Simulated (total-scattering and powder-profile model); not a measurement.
# SrCrO₃: G(r) from the crystal structure

SrCrO₃, cubic, space group Pm3̄m (No. 221), a = 3.893 Å (computed by DFT). The reduced pair distribution function G(r) below was computed from this structure for X-rays, with data up to Q = 25 Å⁻¹.

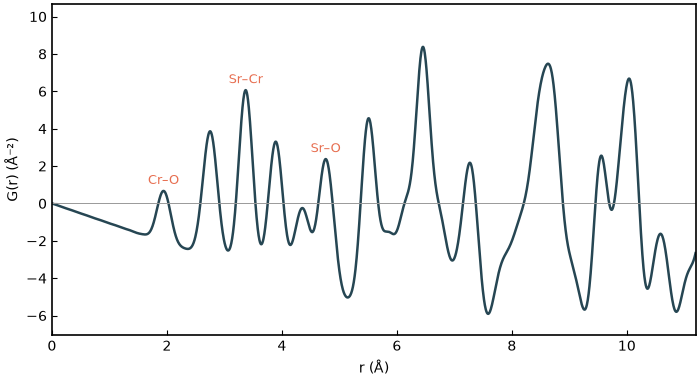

The first peak, at 1.94 Å, comes from Cr–O pairs: in the structure Cr has six O neighbours at 1.95 Å. Next come O–O pairs at 2.75 Å and Sr–O pairs at 2.75 Å. Below the first distance there are no pairs, so G(r) falls along −4πρ₀r, here with ρ₀ = 0.085 atoms/Å³. With X-rays a pair counts by the product of its electrons: Sr–Sr weighs 23 times as much as O–O.
